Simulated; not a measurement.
Geometry relaxation, with input and output: Ta₁₂N₁₃F₃ (part 1 of 6)

The run: geometry relaxation of Ta₁₂N₁₃F₃ (slab, 28 atoms in the cell). Method and program: DFT PBE+D3(BJ), scalar-relativistic, plane waves, PAW, no spin polarisation.

The structure derives from an entry of the Crystallography Open Database. The input holds or restrains some coordinates. Forces given for the steps count only the free coordinates. It belongs to a series of runs on one base structure; here: 1 NF3 a cell, upright, over a hollow N-N site. Figures and captions count atoms from 1; the log counts them from 0 in places.

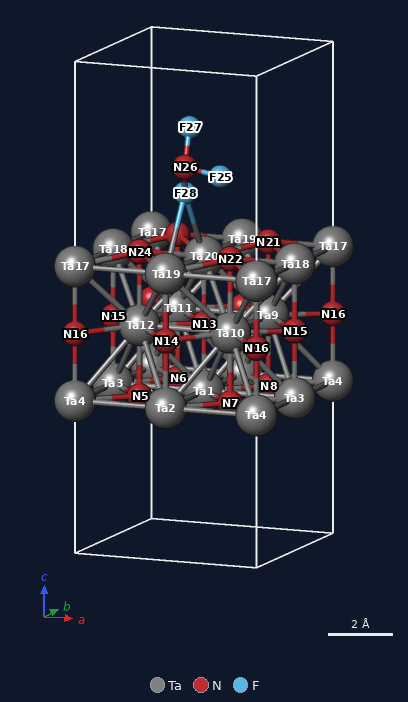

*The structure as given in the input (ball-and-stick view of the cell of the calculation, with the vacuum cut short, seen slightly off an axis; atoms are numbered from 1 in the order of the input). An atom can appear more than once, as a periodic image.*

### Results in brief

| quantity | value |
| --- | --- |
| outcome | converged under the restraints of the input |
| electrons treated | 242 |
| free energy | −126627.6471 eV |
| work function, top face | 5.72 eV |
| work function, bottom face | 3.37 eV |
| Fermi energy | 2.704 eV |
| gap on the k-point mesh | none (metallic) |
| final volume | 943.63 Å³ |
| work function (upper face) | 5.72 eV |
| largest force (length of the vector) at the end, held atoms and coordinates included | 2.702 eV/Å |
| hardware | 4 threads of Arm Neoverse V1, 24 GiB of memory available, shared host |
| wall time | 42 min (CPU time 2.7 h) |
| peak memory | 3 GiB |

### Remarks

The electronic state found may not be the lowest one. Notes on the run: the exchange-correlation potential is rough where the density is thin. Spin–orbit coupling is left out, which matters for Ta.

### Input
```yaml
crystal:
  lattice:
    - [6.2014901218, 0.0, 0.0]
    - [0.0, 6.2014901218, 0.0]
    - [0.0, 0.0, 24.5364157186]
  atoms:
    - { symbol: Ta, position: [0.5, 0.5, 0.3260459919] }
    - { symbol: Ta, position: [0.5, 0.0, 0.3260459919] }
    - { symbol: Ta, position: [0.0, 0.5, 0.3260459919] }
    - { symbol: Ta, position: [0.0, 0.0, 0.3260459919] }
    - { symbol: "N", position: [0.25, 0.25, 0.3260459919] }
    - { symbol: "N", position: [0.25, 0.75, 0.3260459919] }
    - { symbol: "N", position: [0.75, 0.25, 0.3260459919] }
    - { symbol: "N", position: [0.75, 0.75, 0.3260459919] }
    - { symbol: Ta, position: [0.75, 0.75, 0.418240733] }
    - { symbol: Ta, position: [0.75, 0.25, 0.418240733] }
    - { symbol: Ta, position: [0.25, 0.75, 0.418240733] }
    - { symbol: Ta, position: [0.25, 0.25, 0.418240733] }
    - { symbol: "N", position: [0.5, 0.5, 0.4138825981] }
    - { symbol: "N", position: [0.5, 0.0, 0.4138825981] }
    - { symbol: "N", position: [0.0, 0.5, 0.4138825981] }
    - { symbol: "N", position: [0.0, 0.0, 0.4138825981] }
    - { symbol: Ta, position: [0.0, 0.0, 0.5017855414] }
    - { symbol: Ta, position: [0.0, 0.5, 0.5017855414] }
    - { symbol: Ta, position: [0.5, 0.0, 0.5017855414] }
    - { symbol: Ta, position: [0.5, 0.5, 0.5017855414] }
    - { symbol: "N", position: [0.75, 0.75, 0.5145930131] }
    - { symbol: "N", position: [0.75, 0.25, 0.5145930131] }
    - { symbol: "N", position: [0.25, 0.75, 0.5145930131] }
    - { symbol: "N", position: [0.25, 0.25, 0.5145930131] }
    - { symbol: F, position: [0.7690382842, 0.0739520387, 0.6307102175] }
    - { symbol: "N", position: [0.5565464659, 0.1150029161, 0.6368643356] }
    - { symbol: F, position: [0.5352929619, 0.2268989693, 0.6837823538] }
    - { symbol: F, position: [0.5, 0.25, 0.596104511] }
basis:
  ecutwfc: 420
kpoints:
  mp_grid: { grid: [3, 3, 1] }
hamiltonian:
  xc: pbe
  dispersion: d3bj
scf:
  occupations: { method: gaussian, width: 0.1 }
output:
  forces: true
  eigenvalues: true
  write_density: true
  write_potential: true
  elf: true
  volumetric_format: npy
relax:
  adjacent_minimum: "off"
  f_tol: 0.04
  max_steps: 100
  constraints: [{ sites: [0, 1, 2, 3, 4, 5, 6, 7] }]
efield:
  axis: 3
  dipole_correction: true
  ramp_width: 0.04
```

Launched with:
```bash
dft run input.yaml --threads 4 --pin off --max-ram 10240MiB --backend cpu --events-out ev --progress --plain --runs-dir out
```

### The program's output
```
Engine: dft, aarch64-unknown-linux-gnu
Pseudopotentials: kind: paw
Pseudopotential: Ta, paw, valence charge 13, recommended cutoff 420 eV (normal), Ta.paw
Pseudopotential: N, paw, valence charge 5, recommended cutoff 420 eV (normal), N.paw
Pseudopotential: F, paw, valence charge 7, recommended cutoff 420 eV (normal), F.paw
Functional definition: PBE
  parameter kappa = 0.804
  parameter beta = 0.06672455060314922
  exchange = pbe_x(kappa = kappa, mu = beta*pi^2/3)
  correlation = pbe_c(beta = beta)
Crystal: 28 atoms, lattice volume = 943.633 Å³
Basis set: ecut = 420 eV, 18455 PW (Γ), exchange–correlation on 90×90×360 points (8 copies of the dense FFT grid, shifted against one another)
Bands: 149, of which v1, the nominal top of the filled ones, is band 121 counted from 1 (120 counted from 0)
Symmetry: 1 space group operations
Space group: P1 (ITA 1), of the structure as read, at distance tolerance 9.8e-5 Å
k-points: 5 of 9 (time reversal used)
Non-local potential: Ta, projectors of the file, l = 0: 3, l = 1: 2, l = 2: 2, l = 3: 1
Non-local potential: N, projectors of the file, l = 0: 2, l = 1: 2, l = 2: 1
Non-local potential: F, projectors of the file, l = 0: 2, l = 1: 2, l = 2: 1
PAW form: soft (Blöchl's): semilocal exchange-correlation on the pseudo side does not see the compensation charge
PAW one-centre angular grid: Ta, 590 points (default); XC on 64 Gauss nodes
PAW one-centre angular grid: N, 110 points (default); XC on 64 Gauss nodes
PAW one-centre angular grid: F, 110 points (default); XC on 64 Gauss nodes
Initial density: superposition of atomic densities (neutral atoms: chi_scale 0, normalization atom), corrected by the library's trained network
Initial wavefunctions: pseudopotential atomic-orbital guess
Functional: x = pbe(κ = 0.804, μ = 0.2195149727645171), c = pbe(β = 0.06672455060314922)
SCF iter   1: F=—  HF=-126618.341741 eV  |F-HF|=—  |Δ(HF+E_count)|=         —  Δρ=9.04e-3  dr2=7.06e0  ethr=1.77e-3  p=-0.039 e·Å  D=-7.54e-3 V/Å  ΔV_dip=0.18 eV  dr2_dipole=1.14e0  V_vac-E_F(+/−)=3.81/3.63 eV  ⟨swp⟩=8.8  Hψ=4000  notcnv=0
efield: sawtooth ramp at fractional position 0.9849 (placed from the atoms, in the widest stretch of the axis that holds none; the zero of the levels goes with the place), width 0.0400; the density the first Hamiltonian is built on has a dipole p = -0.039 e·Å; the dipole correction subtracts the counter field D = -7.54e-3 V/Å, which shifts the + side's vacuum level by +0.18 eV against the − side's; the planar-averaged density in the ramp window peaks in size at 2.9e-5 e/Å³
preconditioner: auto → LDOS  [metal: Δε(μ)=0.003 eV  Ē_g=9.238 eV  σ=0.100 eV  W_gap=0.02  n_scr=156 (ndim 8)  ℏωp=14.3 eV  f_vac=0.615  D(μ)=18.30/eV (n_scr^D=102)  β→1.0]
SCF iter   2: F=—  HF=-126618.004262 eV  |F-HF|=—  |Δ(HF+E_count)|=   3.37e-1  Δρ=4.60e-3  dr2=5.01e-1  ethr=1.77e-3  p=0.127 e·Å  D=2.43e-2 V/Å  ΔV_dip=-0.60 eV  dr2_dipole=5.42e-2  V_vac-E_F(+/−)=3.18/3.78 eV  ⟨swp⟩=2.6  Hψ=1198  notcnv=0  defer=65
SCF iter   3: F=—  HF=-126618.010400 eV  |F-HF|=—  |Δ(HF+E_count)|=   6.14e-3  Δρ=5.03e-3  dr2=2.90e-1  ethr=2.07e-4  p=0.226 e·Å  D=4.33e-2 V/Å  ΔV_dip=-1.06 eV  dr2_dipole=4.53e-2  V_vac-E_F(+/−)=2.72/3.78 eV  ⟨swp⟩=2.8  Hψ=1281  notcnv=0  defer=68
SCF iter   4: F=—  HF=-126617.970929 eV  |F-HF|=—  |Δ(HF+E_count)|=   3.95e-2  Δρ=2.13e-3  dr2=4.48e-2  ethr=1.20e-4  p=0.191 e·Å  D=3.65e-2 V/Å  ΔV_dip=-0.90 eV  dr2_dipole=3.07e-3  V_vac-E_F(+/−)=2.91/3.80 eV  ⟨swp⟩=3.4  Hψ=1258  notcnv=0  defer=68
SCF iter   5: F=—  HF=-126617.963980 eV  |F-HF|=—  |Δ(HF+E_count)|=   6.95e-3  Δρ=3.88e-4  dr2=3.63e-3  ethr=1.85e-5  p=0.196 e·Å  D=3.76e-2 V/Å  ΔV_dip=-0.92 eV  dr2_dipole=5.63e-4  V_vac-E_F(+/−)=2.89/3.81 eV  ⟨swp⟩=3.0  Hψ=1074  notcnv=0  defer=68
SCF iter   6: F=—  HF=-126617.963373 eV  |F-HF|=—  |Δ(HF+E_count)|=   6.08e-4  Δρ=2.04e-4  dr2=4.71e-4  ethr=1.50e-6  p=0.190 e·Å  D=3.64e-2 V/Å  ΔV_dip=-0.89 eV  dr2_dipole=7.65e-6  V_vac-E_F(+/−)=2.93/3.83 eV  ⟨swp⟩=2.0  Hψ=1126  notcnv=0  defer=74
SCF iter   7: F=—  HF=-126617.963381 eV  |F-HF|=—  |Δ(HF+E_count)|=   8.88e-6  Δρ=1.29e-4  dr2=1.54e-4  ethr=1.95e-7  p=0.188 e·Å  D=3.61e-2 V/Å  ΔV_dip=-0.89 eV  dr2_dipole=1.89e-7  V_vac-E_F(+/−)=2.95/3.83 eV  ⟨swp⟩=3.0  Hψ=1288  notcnv=0  defer=73
SCF iter   8: F=-126617.963369 eV  HF=-126617.963376 eV  |F-HF|=6.88e-6  |Δ(HF+E_count)|=   5.43e-6  Δρ=3.81e-5  dr2=2.18e-5  ethr=1.65e-8  p=0.189 e·Å  D=3.62e-2 V/Å  ΔV_dip=-0.89 eV  dr2_dipole=3.52e-7  V_vac-E_F(+/−)=2.95/3.84 eV  ⟨swp⟩=28.6  Hψ=9138  notcnv=0
SCF 1 converged in 8 iterations: F = -126617.963369 eV  dr2 = 2.18e-5
  greatest PAW one-centre occupation: 0.999 electrons in one spin orbital (limit 2), on the Ta atom at site 10 (counted from 0), in its partial waves of l = 0
relax step   1: F+E_penalty+E_count = -126617.96336907 eV  Δ(F+E_penalty+E_count) = +0.000e0 eV  max|allowed force component| = 4.164e0 eV/Å  Δτ_max = 0.0000 Å  (8 SCF iters, dr2 threshold 4.00e-5 eV, accepted)
Initial density: handed on by an earlier stage of this run
Initial wavefunctions: those handed on with the density
iter 1 solved again at ethr=4.98e-4 eV; its pass at ethr=3.10e-3 eV (dr2=1.21e0 eV) is discarded
SCF iter   1: F=—  HF=-126618.671818 eV  |F-HF|=—  |Δ(HF+E_count)|=         —  Δρ=2.24e-2  dr2=1.21e0  ethr=4.98e-4  p=0.189 e·Å  D=3.62e-2 V/Å  ΔV_dip=-0.89 eV  dr2_dipole=1.21e-3  V_vac-E_F(+/−)=2.96/3.84 eV  ⟨swp⟩=2.0  Hψ=2925  notcnv=0  defer=52
efield: sawtooth ramp at fractional position 0.9849 (handed on by an earlier solve), width 0.0400; the density the first Hamiltonian is built on has a dipole p = 0.189 e·Å; the dipole correction subtracts the counter field D = 3.62e-2 V/Å, which shifts the + side's vacuum level by -0.89 eV against the − side's; the planar-averaged density in the ramp window peaks in size at 9.2e-7 e/Å³
preconditioner: auto → LDOS  [metal: Δε(μ)=0.012 eV  Ē_g=9.331 eV  σ=0.100 eV  W_gap=0.07  n_scr=156 (ndim 8)  ℏωp=14.3 eV  f_vac=0.610  D(μ)=25.60/eV (n_scr^D=156)  β→1.0]
SCF iter   2: F=—  HF=-126618.700894 eV  |F-HF|=—  |Δ(HF+E_count)|=   2.91e-2  Δρ=1.11e-2  dr2=8.01e-1  ethr=4.98e-4  p=0.110 e·Å  D=2.11e-2 V/Å  ΔV_dip=-0.52 eV  dr2_dipole=1.75e-4  V_vac-E_F(+/−)=3.32/3.84 eV  ⟨swp⟩=5.2  Hψ=2076  notcnv=0  defer=55
SCF iter   3: F=—  HF=-126618.521646 eV  |F-HF|=—  |Δ(HF+E_count)|=   1.79e-1  Δρ=3.70e-3  dr2=8.48e-2  ethr=3.31e-4  p=0.158 e·Å  D=3.04e-2 V/Å  ΔV_dip=-0.75 eV  dr2_dipole=2.60e-4  V_vac-E_F(+/−)=3.10/3.84 eV  ⟨swp⟩=3.4  Hψ=1432  notcnv=0  defer=66
SCF iter   4: F=—  HF=-126618.503168 eV  |F-HF|=—  |Δ(HF+E_count)|=   1.85e-2  Δρ=7.49e-4  dr2=4.69e-3  ethr=3.51e-5  p=0.160 e·Å  D=3.07e-2 V/Å  ΔV_dip=-0.75 eV  dr2_dipole=2.55e-4  V_vac-E_F(+/−)=3.09/3.84 eV  ⟨swp⟩=3.0  Hψ=1171  notcnv=0  defer=65
SCF iter   5: F=—  HF=-126618.502783 eV  |F-HF|=—  |Δ(HF+E_count)|=   3.85e-4  Δρ=3.48e-4  dr2=1.51e-3  ethr=1.94e-6  p=0.158 e·Å  D=3.03e-2 V/Å  ΔV_dip=-0.74 eV  dr2_dipole=1.66e-4  V_vac-E_F(+/−)=3.10/3.84 eV  ⟨swp⟩=3.0  Hψ=1165  notcnv=0  defer=65
SCF iter   6: F=—  HF=-126618.502676 eV  |F-HF|=—  |Δ(HF+E_count)|=   1.07e-4  Δρ=1.06e-4  dr2=4.64e-4  ethr=6.23e-7  p=0.156 e·Å  D=2.99e-2 V/Å  ΔV_dip=-0.73 eV  dr2_dipole=8.33e-5  V_vac-E_F(+/−)=3.10/3.84 eV  ⟨swp⟩=2.4  Hψ=992  notcnv=0  defer=65
SCF iter   7: F=—  HF=-126618.502680 eV  |F-HF|=—  |Δ(HF+E_count)|=   4.01e-6  Δρ=9.52e-5  dr2=1.46e-4  ethr=1.92e-7  p=0.155 e·Å  D=2.97e-2 V/Å  ΔV_dip=-0.73 eV  dr2_dipole=1.64e-5  V_vac-E_F(+/−)=3.11/3.84 eV  ⟨swp⟩=2.0  Hψ=1029  notcnv=0  defer=65
SCF iter   8: F=-126618.502648 eV  HF=-126618.502668 eV  |F-HF|=2.05e-5  |Δ(HF+E_count)|=   1.23e-5  Δρ=2.71e-5  dr2=2.04e-5  ethr=4.13e-8  p=0.155 e·Å  D=2.97e-2 V/Å  ΔV_dip=-0.73 eV  dr2_dipole=4.86e-6  V_vac-E_F(+/−)=3.11/3.84 eV  ⟨swp⟩=27.2  Hψ=9051  notcnv=0
SCF 2 converged in 8 iterations: F = -126618.502648 eV  dr2 = 2.04e-5
[... from here on the iterations of each SCF are left out, up to the last one ...]
relax step   2: F+E_penalty+E_count = -126618.50264752 eV  Δ(F+E_penalty+E_count) = -5.393e-1 eV  max|allowed force component| = 7.577e-1 eV/Å  Δτ_max = 0.1932 Å  (8 SCF iters, dr2 threshold 1.00e-4 eV, accepted)
[... from here on the SCF iterations and repeated set-up lines of each step are left out, up to the last step ...]
SCF 3 converged in 8 iterations: F = -126618.668158 eV  dr2 = 8.51e-6
relax step   3: F+E_penalty+E_count = -126618.66815752 eV  Δ(F+E_penalty+E_count) = -1.655e-1 eV  max|allowed force component| = 4.310e-1 eV/Å  Δτ_max = 0.1947 Å  (8 SCF iters, dr2 threshold 3.59e-5 eV, accepted)
SCF 4 converged in 9 iterations: F = -126618.831528 eV  dr2 = 3.91e-6
relax step   4: F+E_penalty+E_count = -126618.83152829 eV  Δ(F+E_penalty+E_count) = -1.634e-1 eV  max|allowed force component| = 3.508e-1 eV/Å  Δτ_max = 0.2000 Å  (9 SCF iters, dr2 threshold 1.16e-5 eV, accepted)
SCF 5 converged in 8 iterations: F = -126618.913232 eV  dr2 = 3.88e-5
relax step   5: F+E_penalty+E_count = -126618.91323204 eV  Δ(F+E_penalty+E_count) = -8.170e-2 eV  max|allowed force component| = 7.560e-1 eV/Å  Δτ_max = 0.1963 Å  (8 SCF iters, dr2 threshold 3.98e-5 eV, accepted)
SCF 6 converged in 7 iterations: F = -126618.996973 eV  dr2 = 1.26e-5
relax step   6: F+E_penalty+E_count = -126618.99697252 eV  Δ(F+E_penalty+E_count) = -8.374e-2 eV  max|allowed force component| = 3.658e-1 eV/Å  Δτ_max = 0.0824 Å  (7 SCF iters, dr2 threshold 1.00e-4 eV, accepted)
SCF 7 converged in 7 iterations: F = -126619.118723 eV  dr2 = 1.00e-5
relax step   7: F+E_penalty+E_count = -126619.11872301 eV  Δ(F+E_penalty+E_count) = -1.218e-1 eV  max|allowed force component| = 3.893e-1 eV/Å  Δτ_max = 0.1244 Å  (7 SCF iters, dr2 threshold 3.13e-5 eV, accepted)
SCF 8 converged in 7 iterations: F = -126619.224065 eV  dr2 = 1.22e-5
relax step   8: F+E_penalty+E_count = -126619.22406522 eV  Δ(F+E_penalty+E_count) = -1.053e-1 eV  max|allowed force component| = 3.868e-1 eV/Å  Δτ_max = 0.1284 Å  (7 SCF iters, dr2 threshold 3.55e-5 eV, accepted)
SCF 9 converged in 7 iterations: F = -126619.282475 eV  dr2 = 2.13e-5
relax step   9: F+E_penalty+E_count = -126619.28247545 eV  Δ(F+E_penalty+E_count) = -5.841e-2 eV  max|allowed force component| = 5.307e-1 eV/Å  Δτ_max = 0.1589 Å  (7 SCF iters, dr2 threshold 1.00e-4 eV, accepted)
SCF 10 converged in 7 iterations: F = -126619.331725 eV  dr2 = 4.68e-6
relax step  10: F+E_penalty+E_count = -126619.33172471 eV  Δ(F+E_penalty+E_count) = -4.925e-2 eV  max|allowed force component| = 3.261e-1 eV/Å  Δτ_max = 0.1465 Å  (7 SCF iters, dr2 threshold 1.00e-4 eV, accepted)
SCF 11 converged in 7 iterations: F = -126619.363960 eV  dr2 = 6.33e-6
relax step  11: F+E_penalty+E_count = -126619.36395957 eV  Δ(F+E_penalty+E_count) = -3.223e-2 eV  max|allowed force component| = 2.986e-1 eV/Å  Δτ_max = 0.1949 Å  (7 SCF iters, dr2 threshold 4.01e-5 eV, accepted)
SCF 12 converged in 6 iterations: F = -126619.410267 eV  dr2 = 1.48e-5
relax step  12: F+E_penalty+E_count = -126619.41026654 eV  Δ(F+E_penalty+E_count) = -4.631e-2 eV  max|allowed force component| = 5.747e-1 eV/Å  Δτ_max = 0.1936 Å  (6 SCF iters, dr2 threshold 3.37e-5 eV, accepted)
SCF 13 converged in 8 iterations: F = -126619.493332 eV  dr2 = 3.44e-6
relax step  13: F+E_penalty+E_count = -126619.49333201 eV  Δ(F+E_penalty+E_count) = -8.307e-2 eV  max|allowed force component| = 1.199e0 eV/Å  Δτ_max = 0.1948 Å  (8 SCF iters, dr2 threshold 1.00e-4 eV, accepted)
SCF 14 converged in 15 iterations: F = -126619.748101 eV  dr2 = 2.48e-6
relax step  14: F+E_penalty+E_count = -126619.74810110 eV  Δ(F+E_penalty+E_count) = -2.548e-1 eV  max|allowed force component| = 2.288e0 eV/Å  Δτ_max = 0.1937 Å  (15 SCF iters, dr2 threshold 1.00e-4 eV, accepted)
SCF 15 converged in 12 iterations: F = -126620.390858 eV  dr2 = 2.79e-5
relax step  15: F+E_penalty+E_count = -126620.39085778 eV  Δ(F+E_penalty+E_count) = -6.428e-1 eV  max|allowed force component| = 3.052e0 eV/Å  Δτ_max = 0.1937 Å  (12 SCF iters, dr2 threshold 1.00e-4 eV, accepted)
SCF 16 converged in 14 iterations: F = -126621.283462 eV  dr2 = 3.75e-5
relax step  16: F+E_penalty+E_count = -126621.28346246 eV  Δ(F+E_penalty+E_count) = -8.926e-1 eV  max|allowed force component| = 2.296e0 eV/Å  Δτ_max = 0.1981 Å  (14 SCF iters, dr2 threshold 1.00e-4 eV, accepted)
SCF 17 converged in 14 iterations: F = -126621.230321 eV  dr2 = 3.34e-5
relax step  17: F+E_penalty+E_count = -126621.23032117 eV  Δ(F+E_penalty+E_count) = +5.314e-2 eV  max|allowed force component| = 5.836e0 eV/Å  Δτ_max = 0.1950 Å  (14 SCF iters, dr2 threshold 1.00e-4 eV, rejected (line search))
SCF 18 converged in 16 iterations: F = -126621.613297 eV  dr2 = 5.21e-8
relax step  18: F+E_penalty+E_count = -126621.61329700 eV  Δ(F+E_penalty+E_count) = -3.298e-1 eV  max|allowed force component| = 7.685e-1 eV/Å  Δτ_max = 0.0949 Å  (16 SCF iters, accepted)
SCF 19 converged in 10 iterations: F = -126621.705014 eV  dr2 = 2.71e-5
relax step  19: F+E_penalty+E_count = -126621.70501400 eV  Δ(F+E_penalty+E_count) = -9.172e-2 eV  max|allowed force component| = 3.790e-1 eV/Å  Δτ_max = 0.0990 Å  (10 SCF iters, dr2 threshold 6.62e-5 eV, accepted)
SCF 20 converged in 10 iterations: F = -126621.774121 eV  dr2 = 6.17e-6
relax step  20: F+E_penalty+E_count = -126621.77412099 eV  Δ(F+E_penalty+E_count) = -6.911e-2 eV  max|allowed force component| = 2.577e-1 eV/Å  Δτ_max = 0.1460 Å  (10 SCF iters, dr2 threshold 1.61e-5 eV, accepted)
SCF 21 converged in 15 iterations: F = -126621.848191 eV  dr2 = 2.15e-6
relax step  21: F+E_penalty+E_count = -126621.84819076 eV  Δ(F+E_penalty+E_count) = -7.407e-2 eV  max|allowed force component| = 2.083e-1 eV/Å  Δτ_max = 0.2000 Å  (15 SCF iters, dr2 threshold 1.62e-5 eV, accepted)
SCF 22 converged in 16 iterations: F = -126621.923322 eV  dr2 = 4.75e-6
relax step  22: F+E_penalty+E_count = -126621.92332170 eV  Δ(F+E_penalty+E_count) = -7.513e-2 eV  max|allowed force component| = 1.799e-1 eV/Å  Δτ_max = 0.1917 Å  (16 SCF iters, dr2 threshold 2.01e-5 eV, accepted)
SCF 23 converged in 12 iterations: F = -126622.008534 eV  dr2 = 4.36e-6
relax step  23: F+E_penalty+E_count = -126622.00853432 eV  Δ(F+E_penalty+E_count) = -8.521e-2 eV  max|allowed force component| = 3.186e-1 eV/Å  Δτ_max = 0.1949 Å  (12 SCF iters, dr2 threshold 2.11e-5 eV, accepted)
SCF 24 converged in 13 iterations: F = -126622.117884 eV  dr2 = 3.59e-5
relax step  24: F+E_penalty+E_count = -126622.11788402 eV  Δ(F+E_penalty+E_count) = -1.093e-1 eV  max|allowed force component| = 5.533e-1 eV/Å  Δτ_max = 0.1952 Å  (13 SCF iters, dr2 threshold 7.57e-5 eV, accepted)
SCF 25 converged in 15 iterations: F = -126622.261190 eV  dr2 = 6.94e-7
```
